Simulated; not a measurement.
## Field-gradient calculation of VClO

- system: VClO (Pmmn, 6 atoms in the cell)
- method: DFT PBE+U+D3(BJ), scalar-relativistic, plane waves, PAW, Ueff = 3.25 eV on V d, spin-polarised

The structure derives from an entry of the Crystallography Open Database. Figures and captions count atoms from 1; the log counts them from 0 in places.

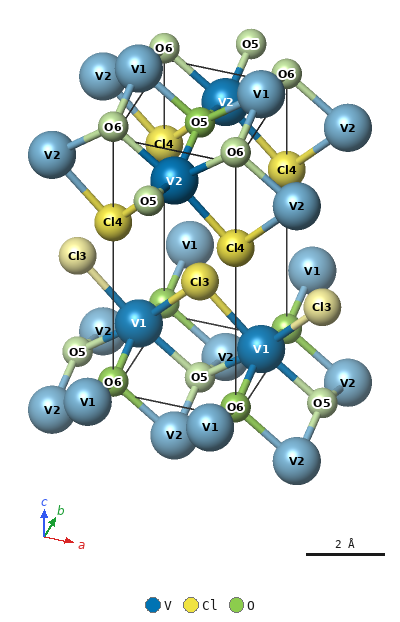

The input geometry (ball-and-stick view of the cell of the calculation, seen at an oblique angle; neighbours outside the cell are drawn fainter; atoms are numbered from 1 in the order of the input). Near neighbours in the crystal (not all of them lie inside the picture): V has 2 Cl at 2.39 Å and 4 O at 1.98 to 2.11 Å; Cl has 2 V at 2.39 Å; O has 4 V at 1.98 to 2.11 Å.

### Input file
```yaml
crystal:
  lattice:
    - [3.3482338454, 0.0, 0.0]
    - [0.0, 3.7811074152, 0.0]
    - [0.0, 0.0, 7.9435053719]
  atoms:
    - { symbol: V, position: [0.0, 0.5, 0.1176451755], spin: 1.71 }
    - { symbol: V, position: [0.5, 0.0, 0.8823548245], spin: 1.71 }
    - { symbol: Cl, position: [0.5, 0.5, 0.3323303447] }
    - { symbol: Cl, position: [0.0, 0.0, 0.6676696553] }
    - { symbol: O, position: [0.5, 0.5, 0.9565479873] }
    - { symbol: O, position: [0.0, 0.0, 0.0434520127] }
basis:
  ecutwfc: 420
  ecutrho_ratio: 4
kpoints:
  mp_grid: { grid: [6, 6, 4] }
hamiltonian:
  xc: pbe
  hubbard: { sites: [{ species: V, l: d, u_eff: 3.25 }] }
  dispersion: d3bj
scf:
  occupations: { method: gaussian, width: 0.05 }
  lower_state_search: "off"
output:
  forces: true
  stress: true
  eigenvalues: true
  populations: true
  hubbard: { sites: [{ species: V, l: d }] }
  efg:
    contact_densities: true
    quadrupole_moments_barn: { V: -0.052, Cl: -0.08112, O: -0.02558 }
magnetization:
  spin_polarized: true
checkpoint:
  read: start.run
  write: ck
  compress: false
  write_wavefunctions: false
  write_every: 100000
```

Launched with:
```bash
dft run input.yaml --threads 8 --pin off --max-ram 22528MiB --backend cpu --events-out ev --progress --plain --runs-dir out
```

### The program's output
```
V: projections on atomic orbitals take those of the free atom [Ne] 3s2 3p6 3d3 4s2, of charge +0.00 (hamiltonian.pseudopotentials.projection_atoms); the dataset's partial waves leave at most 5.8e-7 of an orbital's norm unspanned inside its sphere
Cl: projections on atomic orbitals take those of the free atom [Ne] 3s2 3p5, of charge +0.00 (hamiltonian.pseudopotentials.projection_atoms); the dataset's partial waves leave at most 2.1e-7 of an orbital's norm unspanned inside its sphere
O: projections on atomic orbitals take those of the free atom [He] 2s2 2p4, of charge +0.00 (hamiltonian.pseudopotentials.projection_atoms); the dataset's partial waves leave at most 1.9e-8 of an orbital's norm unspanned inside its sphere
Engine: dft, aarch64-unknown-linux-gnu
Pseudopotentials: kind: paw
Pseudopotential: V, paw, valence charge 13, recommended cutoff 420 eV (normal), V.paw
Pseudopotential: Cl, paw, valence charge 7, recommended cutoff 420 eV (normal), Cl.paw
Pseudopotential: O, paw, valence charge 6, recommended cutoff 420 eV (normal), O.paw
Functional definition: PBE
  parameter kappa = 0.804
  parameter beta = 0.06672455060314922
  exchange = pbe_x(kappa = kappa, mu = beta*pi^2/3)
  correlation = pbe_c(beta = beta)
Crystal: 6 atoms, lattice volume = 100.565 Å³
Basis set: ecut = 420 eV, 1985 PW (Γ), exchange–correlation on 48×54×108 points (8 copies of the dense FFT grid, shifted against one another)
Bands: 34, of which v1, the nominal top of the filled ones, is band 26 counted from 1 (25 counted from 0)
Symmetry: 8 space group operations
Space group: Pmmn (ITA 59), of the structure as read, at distance tolerance 4.7e-5 Å
Magnetic group: BNS 59.405 (UNI 503), of the structure as read, at distance tolerance 4.7e-5 Å
k-points: 48 of 144
Non-local potential: V, projectors of the file, l = 0: 3, l = 1: 2, l = 2: 3, l = 3: 1
Non-local potential: Cl, projectors of the file, l = 0: 2, l = 1: 2, l = 2: 2
Non-local potential: O, projectors of the file, l = 0: 2, l = 1: 2, l = 2: 1
PAW form: soft (Blöchl's): semilocal exchange-correlation on the pseudo side does not see the compensation charge
PAW one-centre angular grid: V, 590 points (default); XC on 64 Gauss nodes
PAW one-centre angular grid: Cl, 110 points (default); XC on 64 Gauss nodes
PAW one-centre angular grid: O, 110 points (default); XC on 64 Gauss nodes
Initial density: read from a saved state, or passed on in memory by an earlier SCF of this step, an earlier step, the calling program or the single point that the run made first
Starting moments: Σ|m| = 3.42 μB on 2 of 6 sites; this step starts from the density that it was given
Initial wavefunctions: pseudopotential atomic-orbital guess
Functional: x = pbe(κ = 0.804, μ = 0.2195149727645171), c = pbe(β = 0.06672455060314922)
iter 1 solved again at ethr=1.05e-7 eV; its pass at ethr=3.10e-3 eV (dr2=5.48e-5 eV) is discarded
SCF iter   1: F=—  HF=-9122.090570 eV  |F-HF|=—  |Δ(HF+E_count)|=         —  Δρ=2.73e-7 (↑2.73e-7 ↓2.32e-7)  dr2=2.34e-10  dr2_m=6.81e-12  M=4.000 μB ∫|m|=4.192 μB  β_m=0.30  ethr=1.05e-7  ⟨swp⟩=3.8  Hψ=22338  notcnv=0
eigensolver tolerance schedule: the retry pair's looser diagonalisation over-reported the residual by 234473.52 of it (diagonalisation noise at an unbounded share of the residual, at the tolerance the schedule requests for it); recorded, not acted on — ethr = c·dr2/N_el stays at c = 1.0e-1
preconditioner: auto → Resta (q_TF=auto, 2.444 Å⁻¹)  ε∞=6.2  [insulator: Δε(μ)=1.676 eV  Ē_g=9.699 eV  σ=0.050 eV  W_gap=1.00  n_scr=22 (ndim 8)  ℏωp=22.2 eV  f_vac=0.111  D(μ)=0.00/eV (n_scr^D=0)  ε∞_Penn≈6.2]
spin=Collinear: Resta preconditioning applied to the charge; magnetization (m = ρ↑ − ρ↓) channel mixes plain (no charge-response kernel on spin).
SCF iter   2: F=-9122.090570 eV  HF=-9122.090570 eV  |F-HF|=1.09e-10  |Δ(HF+E_count)|=   4.03e-8  Δρ=2.05e-7 (↑2.05e-7 ↓1.81e-7)  dr2=1.23e-10  dr2_m=1.53e-12  M=4.000 μB ∫|m|=4.192 μB  ethr=1.00e-12  ⟨swp⟩=6.4  Hψ=11217  notcnv=0
SCF 1 converged in 2 iterations: F = -9122.090570 eV  dr2 = 1.23e-10
  greatest PAW one-centre occupation: 1.000 electrons in one spin orbital (limit 2), on the V atom at site 1 (counted from 0), in its partial waves of l = 0
SCF converged after 2 iterations
Magnetization: 4.0000 μB (28.0000 up, 24.0000 down)
Absolute magnetization: 4.1919 μB (∫|ρ↑−ρ↓|, with the PAW one-centre terms)
Spin contamination: 0.0242 ħ² per cell (⟨S²⟩ above its minimum at these occupations)
Per-site moments (μB) at R_I (Å): [(1.5502049410283283, 0.8168678256550869), (1.550204941028328, 0.8168678256550869), (-0.011936845832315529, 0.9857710605400662), (-0.011936845832315619, 0.9857710605400665), (-0.017369997890614622, 0.8168678256550869), (-0.017369997890614768, 0.8168678256550869)]
Free energy (F): -9122.090570 eV
Harris-Foulkes:  -9122.090570 eV  (|F-HF|=1.09e-10)
Internal energy: -9122.090570 eV  (E = F + TS)
E sigma→0 (E₀):  -9122.090570 eV
Fermi energy:    6.875832 eV
--- Per-component energies (eV) ---
  E_band       = -607.163012
  E_kinetic    = 1339.573967
  E_local      = -6360.762980  (includes V_loc(G=0)·N_el)
  E_nonlocal   = 63.591040
  E_hartree    = 2786.467237
  E_xc         = -620.595375
  E_vxc        = -760.049446  (∫ρ·V_xc dr)
  E_hubbard    = 3.415576  (on-site DFT+U / exact-exchange correction)
  E_vhub       = -3.811076  (the Hubbard potential's part of the band-sum identity)
  E_paw        = -3860.292926  (= ΣΔE_a)
  E_vpaw       = -458.644197  (= ΣTr[D̂ρ^β])
  E_aug_tail   = 0.005698  (compensation charges beyond the density's cutoff)
  E_ewald      = -2472.086444
  E_disp       = -1.406362  (pairwise vdW)
  E_smearing   = -0.000000  (= −TS)
  E_closure    = -0.000000  (closes the sum)
  Σ components = -9122.090570   (vs F -9122.090570, Δ=0.00e0)
--- Forces (eV/Å), atoms counted from 1 ---
  atom   1  V      0.00000000     0.00000000    -0.00388576
  atom   2  V      0.00000000     0.00000000     0.00388576
  atom   3  Cl     0.00000000     0.00000000     0.00308755
  atom   4  Cl     0.00000000     0.00000000    -0.00308755
  atom   5  O      0.00000000     0.00000000     0.00001276
  atom   6  O      0.00000000     0.00000000    -0.00001276
  max |Σ_I F_I| component: 0.00e0 eV/Å
--- Stress (GPa, compression-positive) ---
       -0.037401       0.000000       0.000000
        0.000000      -0.055526       0.000000
        0.000000       0.000000       0.034115
  P = ⅓ Tr σ = -0.0196 GPa (-0.196 kbar)
--- PAW observables at the nuclei: V_zz in 10²¹ V/m², potentials from the cell's mean, atoms counted from 1 ---
  atom   1  V  V_zz =    -6.666806   η = 0.5416   by run symmetry: allowed   C_q = +8.3825 MHz
            electrostatic potential = -2686.795395 V   contact ρ = 66000.822261 e/Å³   contact ρ_s (e/Å³): all electrons -1.084807, valence +2.096484
  atom   2  V  V_zz =    -6.666806   η = 0.5416   by run symmetry: allowed   C_q = +8.3825 MHz
            electrostatic potential = -2686.795395 V   contact ρ = 66000.822261 e/Å³   contact ρ_s (e/Å³): all electrons -1.084807, valence +2.096484
  atom   3  Cl V_zz =    -6.909502   η = 0.1782   by run symmetry: allowed   C_q = +13.5528 MHz
            electrostatic potential = -1775.991105 V   contact ρ = 24095.329290 e/Å³   contact ρ_s (e/Å³): all electrons +0.068249, valence +0.064969
  atom   4  Cl V_zz =    -6.909502   η = 0.1782   by run symmetry: allowed   C_q = +13.5528 MHz
            electrostatic potential = -1775.991105 V   contact ρ = 24095.329290 e/Å³   contact ρ_s (e/Å³): all electrons +0.068249, valence +0.064969
  atom   5  O  V_zz =    +1.979359   η = 0.0148   by run symmetry: allowed   C_q = -1.2243 MHz
            electrostatic potential = -621.096111 V   contact ρ = 2156.340807 e/Å³   contact ρ_s (e/Å³): all electrons -0.202380, valence -0.226816
  atom   6  O  V_zz =    +1.979359   η = 0.0148   by run symmetry: allowed   C_q = -1.2243 MHz
            electrostatic potential = -621.096111 V   contact ρ = 2156.340807 e/Å³   contact ρ_s (e/Å³): all electrons -0.202380, valence -0.226816
--- Band table (eV; the first three rows and the last of 96) ---
  k-point 0 ↑: bands = ["-58.9285", "-58.9100", "-32.8898", "-32.8572", "-32.8125", "-32.7908", "-32.5496", "-32.5017", "-12.5439", "-11.2121", "-8.6007", "-8.4165", "0.3134", "0.7564", "1.5189", "1.5452", "3.0238", "3.2357", "3.8544", "3.9413", "3.9982", "4.0526", "4.0914", "4.3556", "4.3649", "4.7005", "4.7822", "5.5287", "8.8093", "9.0653", "9.1301", "9.6355", "9.6832", "10.0234"]
  k-point 1 ↑: bands = ["-58.9285", "-58.9100", "-32.8898", "-32.8572", "-32.8125", "-32.7908", "-32.5496", "-32.5017", "-12.5434", "-11.2121", "-8.6350", "-8.3798", "0.2356", "0.7563", "1.5462", "1.6550", "3.0932", "3.2004", "3.8771", "3.8958", "3.9334", "4.0526", "4.0574", "4.3424", "4.4153", "4.6513", "4.7822", "5.5187", "8.7787", "9.0984", "9.1023", "9.5654", "9.7639", "10.0761"]
  k-point 2 ↑: bands = ["-58.9285", "-58.9100", "-32.8897", "-32.8572", "-32.8125", "-32.7908", "-32.5496", "-32.5017", "-12.5429", "-11.2121", "-8.6615", "-8.3510", "0.1690", "0.7563", "1.5473", "1.7821", "3.1699", "3.2379", "3.6112", "3.8714", "4.0173", "4.0527", "4.0984", "4.3266", "4.4396", "4.5924", "4.7821", "5.5099", "8.7535", "9.0831", "9.1262", "9.5314", "9.8085", "10.1130"]
  k-point 47 ↓: bands = ["-56.9958", "-56.9958", "-31.2301", "-31.2301", "-31.0556", "-31.0556", "-30.3302", "-30.3302", "-11.4252", "-11.4252", "-8.0197", "-8.0197", "0.4031", "0.4031", "2.1533", "2.1533", "2.7491", "2.7491", "2.9701", "2.9701", "3.4586", "3.4586", "3.9615", "3.9615", "8.8500", "8.8500", "10.3838", "10.3838", "10.5671", "10.5671", "10.8425", "10.8425", "11.1629", "11.1629"]
Occupation matrices written to [file]
--- Löwdin populations: 6 sites ---
  site symbol       q [e]    m [muB]
     0      V     11.6894     2.0244
     1      V     11.6894     2.0244
     2     Cl      7.3713    -0.0160
     3     Cl      7.3713    -0.0160
     4      O      6.8295    -0.0243
     5      O      6.8295    -0.0243
  spilling = 0.004224 (of n_electrons = 52.000000)
--- Occupation matrices: 2 shells (run DFT+U table (all-electron-ortho-atomic); ε = 7.27e-5) ---
  V0 d_3D: site group C2v (mm2)
  V0 d_3D up     Tr n = 2.6389  λ = 0.136 0.257 0.262 0.992 0.993  [yz 1.00 B2(1.00) | x2-y2 0.92 A1(1.00) | xz 1.00 B1(1.00) | z2 0.92 A1(1.00) | xy 1.00 A2(1.00)]
  V0 d_3D dn     Tr n = 0.6357  λ = 0.060 0.067 0.100 0.200 0.209  [z2 0.83 A1(1.00) | xy 1.00 A2(1.00) | yz 1.00 B2(1.00) | xz 1.00 B1(1.00) | x2-y2 0.83 A1(1.00)]
  V1 d_3D: site group C2v (mm2)
  V1 d_3D up     Tr n = 2.6389  λ = 0.136 0.257 0.262 0.992 0.993  [yz 1.00 B2(1.00) | x2-y2 0.92 A1(1.00) | xz 1.00 B1(1.00) | z2 0.92 A1(1.00) | xy 1.00 A2(1.00)]
  V1 d_3D dn     Tr n = 0.6357  λ = 0.060 0.067 0.100 0.200 0.209  [z2 0.83 A1(1.00) | xy 1.00 A2(1.00) | yz 1.00 B2(1.00) | xz 1.00 B1(1.00) | x2-y2 0.83 A1(1.00)]
  Tr n, λ and their labels are of the run-group-symmetrised matrices; stabiliser: 8 of 16 elements of G0×{1,Θ} (closed), max defect 5.5e-16 at τ = 1.5e-5
```

### File populations.tsv
```
# site	symbol	l	j	q_up	q_dn
# orbitals = lowdin
# n_electrons = 52.000000
# spilling = 0.004224
# projection_atom_V: [Ne] 3s2 3p6 3d3 4s2
# projection_atom_Cl: [Ne] 3s2 3p5
# projection_atom_O: [He] 2s2 2p4
0	V	0_3S	-	0.996403	0.996465
0	V	0_4S	-	0.222247	0.200536
0	V	1_3P	-	2.996696	2.996840
0	V	2_3D	-	2.641576	0.638647
1	V	0_3S	-	0.996403	0.996465
1	V	0_4S	-	0.222247	0.200536
1	V	1_3P	-	2.996696	2.996840
1	V	2_3D	-	2.641576	0.638647
2	Cl	0_3S	-	0.953856	0.952591
2	Cl	1_3P	-	2.723795	2.741034
3	Cl	0_3S	-	0.953856	0.952591
3	Cl	1_3P	-	2.723795	2.741034
4	O	0_2S	-	0.886238	0.888768
4	O	1_2P	-	2.516364	2.538115
5	O	0_2S	-	0.886238	0.888768
5	O	1_2P	-	2.516364	2.538115
```

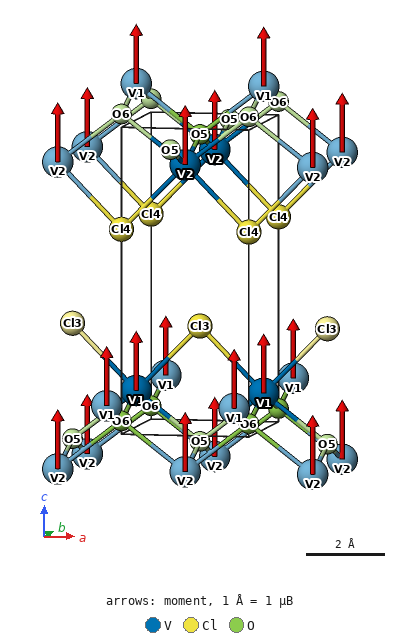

Magnetic moments of the sites as red arrows (ball-and-stick view of the cell of the calculation, seen slightly off an axis; neighbours outside the cell are drawn fainter; atoms are numbered from 1 in the order of the input); small moments hardly show. The run is collinear, so the axis drawn is arbitrary. Site moments: V1, V2 (1.55 μB). They are counted near the atoms and needn't add up to the moment of the cell.

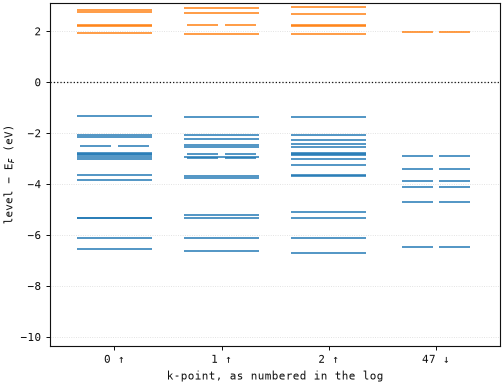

Kohn–Sham levels near the Fermi level (dotted) at the few k-points that the log prints; levels within 0.02 eV of each other stand side by side. Among these points the highest filled and lowest empty levels are 3.22 eV apart; the gap on the full mesh, 1.68 eV, has an edge at a point that isn't printed.

### Key numbers

- outcome: converged
- space group (tolerance 0.01 Å): Pmmn (59)
- electrons treated: 52
- free energy: −9122.0906 eV
- Fermi energy: 6.876 eV
- gap on the k-point mesh: 1.68 eV
- net moment of the cell: 4.00 μB
- integrated absolute moment: 4.19 μB
- pressure: −0.02 GPa
- field gradient V_zz (10²¹ V/m²): V −6.67, V −6.67, Cl −6.91, Cl −6.91, O 1.98, O 1.98
- largest force (length of the vector): 0.004 eV/Å
- hardware: 8 threads of Arm Neoverse V1, 24 GiB of memory available, shared host
- wall time: 3.3 s (CPU time 21 s)
- peak memory: 0.77 GiB

The program warns: the state was not tested for a lower one.
